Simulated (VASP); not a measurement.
**A VASP study of FeAs (Westerveldite) (LDA + U): structure first, properties next**

How well does LDA + U reproduce what experiment finds for FeAs (Westerveldite)? The cell is relaxed first, and properties follow on it. The steps: relaxing cell and atoms (LDA + U), second relaxation, single point with fields (LDA + U), band structure (LDA + U), density of states (LDA + U), zone-centre phonons (LDA + U), electric field gradients (LDA + U) and total energy, forces and stress (LDA + U), changed input. The start is a cell from a database of measured crystal structures.

Method: LDA, DFT+U (Fe d 5 eV), spin-polarised from a ferromagnetic start; plane waves and PAW (Fe, As), in VASP 6.6.1.

The experiments to compare with:

“The interplay between magnetism, structure, and strong electron-phonon coupling in binary FeAs under pressure” (2010, arxiv:1012.1391) quotes from earlier work for FeAs, orthorhombic MnP-type (literature value): lattice constant a (a, Pnma setting) 5.442 Å [Literature value cited in the introduction; measurement temperature not stated]; lattice constant b (b, Pnma setting) 3.3727 Å [Literature value cited in the introduction; measurement temperature not stated]; lattice constant c (c, Pnma setting) 6.0278 Å [Literature value cited in the introduction; measurement temperature not stated].

“Elucidation of the helical spin structure of FeAs” (2017, arxiv:1702.07660) quotes from earlier work for FeAs, MnP-type (B31) orthorhombic (powder, earlier literature measurement): moment of Fe (ordered moment per Fe in the helical state) 0.5 μB [Literature value from early powder refinement assuming a simple helix, a model later …].

The database entry behind the starting cell differs from later determinations by our own check (old inner coordinates), so it need not match the best structure at ambient conditions.

## 1. Starting point

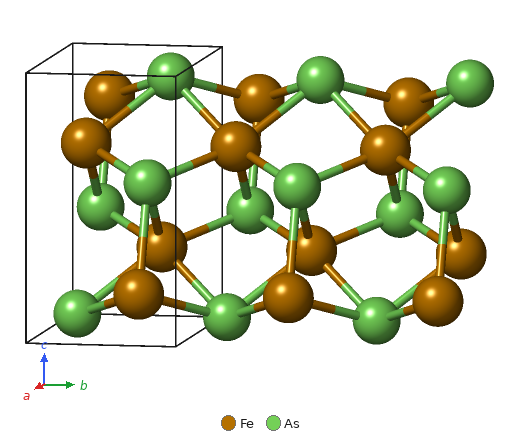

The cell as given, slightly off an axis (iron orange, arsenic green). 1×3×1 cells are drawn.

Coordinates:

```
Fe As
1.0
     5.43900    0.00000    0.00000
     0.00000    3.37300    0.00000
     0.00000    0.00000    6.02800
Fe As
4 4
Direct
  0.99000 0.75000 0.19000
  0.01000 0.25000 0.81000
  0.51000 0.25000 0.69000
  0.49000 0.75000 0.31000
  0.80000 0.75000 0.58000
  0.20000 0.25000 0.42000
  0.70000 0.25000 0.08000
  0.30000 0.75000 0.92000
```

## 2. Relaxing cell and atoms (LDA + U)

Properties are meant for the cell that this level of theory prefers, so cell and atoms are relaxed first (ISIF = 3) until forces and stress are small; EDIFFG sets the threshold. LDA, the lowest rung, knows the local density alone. A Hubbard U penalises fractional filling of the localised shell, which semilocal functionals favour.

Input file INCAR:

```
SYSTEM = FeAs
PREC = Accurate
ENCUT = 400
EDIFF = 1E-06
NELM = 100
ISMEAR = 0
SIGMA = 0.05
LREAL = .FALSE.
ALGO = Normal
GGA = CA
NBANDS = 45
ISPIN = 2
MAGMOM = 3 3 3 3 0 0 0 0
LDAU = .TRUE.
LDAUTYPE = 2
LDAUL = 2 -1
LDAUU = 5 0
LDAUJ = 0 0
LDAUPRINT = 1
LASPH = .TRUE.
LMAXMIX = 4
LORBIT = 11
LWAVE = .FALSE.
LCHARG = .FALSE.
KPAR = 4
IBRION = 2
NSW = 60
ISIF = 3
EDIFFG = -0.01
```

Input file POSCAR:

```
FeAs
1.0
    5.4390000000      0.0000000000      0.0000000000
    0.0000000000      3.3730000000      0.0000000000
    0.0000000000      0.0000000000      6.0280000000
Fe As
4 4
Direct
    0.9900000000      0.7500000000      0.1900000000
    0.0100000000      0.2500000000      0.8100000000
    0.5100000000      0.2500000000      0.6900000000
    0.4900000000      0.7500000000      0.3100000000
    0.8000000000      0.7500000000      0.5800000000
    0.2000000000      0.2500000000      0.4200000000
    0.7000000000      0.2500000000      0.0800000000
    0.3000000000      0.7500000000      0.9200000000
```

Input file KPOINTS:

```
Automatic mesh
0
Gamma
4 7 4
0 0 0
```

PAW data sets: Fe and As (LDA family, release 64).

On the command line:

```bash
> mpirun -np 4 vasp_std
```

The log of the run:

```text
[banner, memory and clock lines left out]
running    4 mpi-ranks, on    1 nodes
 distrk:  each k-point on    1 cores,    4 groups
 distr:  one band on    1 cores,    1 groups

 POSCAR found type information on POSCAR FeAs
 POSCAR found :  2 types and       8 ions
 LDA part: xc-table for (Slater(with rela. corr.)+CA(PZ))
 , standard interpolation
 POSCAR, INCAR and KPOINTS ok, starting setup
 FFT: planning ... GRIDC
 FFT: planning ... GRID_SOFT
 FFT: planning ... GRID
 WAVECAR not read
 entering main loop
       N       E                     dE             d eps       ncg     rms          rms(c)
DAV:   1     0.377205465107E+03    0.37721E+03   -0.17735E+04  6480   0.105E+03
DAV:   2    -0.895649311855E+01   -0.38616E+03   -0.36173E+03  6515   0.277E+02
DAV:   3    -0.456527159289E+02   -0.36696E+02   -0.34067E+02  7529   0.103E+02
DAV:   4    -0.469436346779E+02   -0.12909E+01   -0.12759E+01  8211   0.190E+01
DAV:   5    -0.469694830903E+02   -0.25848E-01   -0.25832E-01  7947   0.233E+00    0.292E+01
DAV:   6    -0.470930625934E+02   -0.12358E+00   -0.42894E+01  7935   0.978E+01    0.270E+01
DAV:   7    -0.429062107795E+02    0.41869E+01   -0.16267E+01  7729   0.628E+01    0.108E+01
DAV:   8    -0.432632017258E+02   -0.35699E+00   -0.16786E+00  8944   0.618E+00    0.628E+00
DAV:   9    -0.434236445346E+02   -0.16044E+00   -0.11450E+00  9969   0.746E+00    0.236E+00
DAV:  10    -0.435507009591E+02   -0.12706E+00   -0.28024E-01  9773   0.308E+00    0.154E+00
DAV:  11    -0.436748482142E+02   -0.12415E+00   -0.28556E-01  9573   0.350E+00    0.960E-01
DAV:  12    -0.437172651394E+02   -0.42417E-01   -0.79196E-02  8822   0.184E+00    0.556E-01
DAV:  13    -0.437317942460E+02   -0.14529E-01   -0.27277E-02  8663   0.112E+00    0.300E-01
DAV:  14    -0.437375310240E+02   -0.57368E-02   -0.12577E-02  8710   0.739E-01    0.260E-01
DAV:  15    -0.437440448835E+02   -0.65139E-02   -0.20761E-02 10003   0.745E-01    0.187E-01
DAV:  16    -0.437466659586E+02   -0.26211E-02   -0.92694E-03  9731   0.526E-01    0.122E-01
DAV:  17    -0.437477606623E+02   -0.10947E-02   -0.24853E-03  9031   0.325E-01    0.718E-02
DAV:  18    -0.437483385790E+02   -0.57792E-03   -0.16517E-03  8959   0.254E-01    0.492E-02
DAV:  19    -0.437486317930E+02   -0.29321E-03   -0.10603E-03  9943   0.165E-01    0.357E-02
DAV:  20    -0.437487761276E+02   -0.14433E-03   -0.54409E-04 10066   0.115E-01    0.221E-02
DAV:  21    -0.437488271534E+02   -0.51026E-04   -0.13476E-04  9007   0.642E-02    0.185E-02
DAV:  22    -0.437488636086E+02   -0.36455E-04   -0.10380E-04  9153   0.530E-02    0.139E-02
DAV:  23    -0.437488987603E+02   -0.35152E-04   -0.24491E-04  9941   0.762E-02    0.810E-03
DAV:  24    -0.437489085570E+02   -0.97968E-05   -0.89030E-05  9679   0.445E-02    0.516E-03
DAV:  25    -0.437489104886E+02   -0.19316E-05   -0.11712E-05  5630   0.199E-02    0.310E-03
DAV:  26    -0.437489108259E+02   -0.33729E-06   -0.24688E-06  4484   0.106E-02
   1 F= -.43748911E+02 E0= -.43746253E+02  d E =-.437489E+02  mag=    10.6480
 curvature:   0.00 expect dE= 0.000E+00 dE for cont linesearch  0.000E+00
 trial: gam= 0.00000 g(F)=  0.157E+00 g(S)=  0.909E+00 ort = 0.000E+00 (trialstep = 0.100E+01)
 search vector abs. value=  0.107E+01
 bond charge predicted
       N       E                     dE             d eps       ncg     rms          rms(c)
DAV:   1    -0.494263004138E+02   -0.56774E+01   -0.10921E+02  7614   0.110E+02    0.218E+01
DAV:   2    -0.490510078575E+02    0.37529E+00   -0.47116E+01  7772   0.105E+02    0.246E+01
DAV:   3    -0.443834194482E+02    0.46676E+01   -0.83026E+00  8042   0.459E+01    0.707E+00
DAV:   4    -0.443016473858E+02    0.81772E-01   -0.16810E+00  9250   0.860E+00    0.330E+00
DAV:   5    -0.441880396408E+02    0.11361E+00   -0.60007E-01  9366   0.447E+00    0.130E+00
DAV:   6    -0.442107610600E+02   -0.22721E-01   -0.64703E-02  8045   0.265E+00    0.700E-01
DAV:   7    -0.442103175498E+02    0.44351E-03   -0.87032E-03  9619   0.973E-01    0.420E-01
DAV:   8    -0.442116447001E+02   -0.13272E-02   -0.36164E-03  8719   0.537E-01    0.184E-01
DAV:   9    -0.442121481957E+02   -0.50350E-03   -0.86051E-04  8572   0.232E-01    0.869E-02
DAV:  10    -0.442123394179E+02   -0.19122E-03   -0.44316E-04  9113   0.176E-01    0.424E-02
DAV:  11    -0.442123863642E+02   -0.46946E-04   -0.12642E-04  8003   0.763E-02    0.233E-02
DAV:  12    -0.442124079119E+02   -0.21548E-04   -0.31257E-05  8717   0.350E-02    0.148E-02
DAV:  13    -0.442124216476E+02   -0.13736E-04   -0.20322E-05  7644   0.244E-02    0.100E-02
DAV:  14    -0.442124305287E+02   -0.88811E-05   -0.29033E-05  7903   0.326E-02    0.500E-03
DAV:  15    -0.442124321230E+02   -0.15943E-05   -0.52049E-06  5436   0.144E-02    0.337E-03
DAV:  16    -0.442124327145E+02   -0.59152E-06   -0.12771E-06  3869   0.683E-03
   2 F= -.44212433E+02 E0= -.44210717E+02  d E =-.463522E+00  mag=    11.8385
[... from here on, the cycles between the ionic steps are left out ...]
   3 F= -.44222570E+02 E0= -.44221314E+02  d E =-.473659E+00  mag=    11.7371
   4 F= -.44222793E+02 E0= -.44221666E+02  d E =-.473883E+00  mag=    11.7242
   5 F= -.44235959E+02 E0= -.44234793E+02  d E =-.131651E-01  mag=    11.7277
   6 F= -.44240993E+02 E0= -.44240182E+02  d E =-.181999E-01  mag=    11.7575
   7 F= -.44241052E+02 E0= -.44240199E+02  d E =-.182587E-01  mag=    11.7562
   8 F= -.44243281E+02 E0= -.44242392E+02  d E =-.222934E-02  mag=    11.7793
   9 F= -.44243501E+02 E0= -.44242591E+02  d E =-.244850E-02  mag=    11.7869
  10 F= -.44243514E+02 E0= -.44242599E+02  d E =-.246163E-02  mag=    11.7908
  11 F= -.44244707E+02 E0= -.44243881E+02  d E =-.119326E-02  mag=    11.7887
  12 F= -.44244769E+02 E0= -.44243953E+02  d E =-.125507E-02  mag=    11.7885
  13 F= -.44244672E+02 E0= -.44243865E+02  d E =-.115804E-02  mag=    11.7881
  14 F= -.44244773E+02 E0= -.44243960E+02  d E =-.125896E-02  mag=    11.7885
 curvature:  -0.11 expect dE=-0.401E-04 dE for cont linesearch -0.822E-07
 trial: gam= 0.26018 g(F)=  0.212E-03 g(S)=  0.159E-03 ort =-0.425E-04 (trialstep = 0.138E+01)
 search vector abs. value=  0.510E-03
 bond charge predicted
       N       E                     dE             d eps       ncg     rms          rms(c)
DAV:   1    -0.442451011241E+02   -0.32855E-03   -0.49936E-02  8085   0.122E+00    0.220E-01
DAV:   2    -0.442451606438E+02   -0.59520E-04   -0.35913E-03  8960   0.757E-01    0.199E-01
DAV:   3    -0.442450533321E+02    0.10731E-03   -0.42151E-04  7972   0.332E-01    0.578E-02
DAV:   4    -0.442450398196E+02    0.13512E-04   -0.97204E-05  9855   0.621E-02    0.298E-02
DAV:   5    -0.442450297926E+02    0.10027E-04   -0.30679E-05  8572   0.639E-02    0.121E-02
DAV:   6    -0.442450301368E+02   -0.34414E-06   -0.36092E-06  6139   0.164E-02
  15 F= -.44245030E+02 E0= -.44244274E+02  d E =-.257436E-03  mag=    11.7957
 trial-energy change:   -0.000257  1 .order   -0.000267   -0.000496   -0.000039
 step:   1.5139(harm=  1.4946)  dis= 0.00330  next Energy=   -44.245032 (dE=-0.259E-03)
 reached required accuracy - stopping structural energy minimisation
```

It took 3.5 min on 4 MPI ranks of Intel Xeon 6975P-C (Granite Rapids), shared host; peak memory 1.1 GiB.

The logs omit lines about the potential files and the build; timing stands in the text.

(Part 1 of 9 ends here.)

[Lines on the potential files, build, host, timing and source positions are cut from VASP's logs without a mark.]

[Logs are printed without paths, hosts, clocks, repeated set-up lines and the standing remarks that a program may print on its own settings, such as how far it seeks lower states.]

[Hosts, paths, dates, database ids (printed as entryN), source tags and the programs' standing remarks are cut or masked in the printed files.]

[A measured line is paired with the nearest computed mode of its activity, which favours agreement.]

[In band tables of VASP the shares of atoms and orbitals are scaled to a sum of 1 inside the atoms' spheres.]
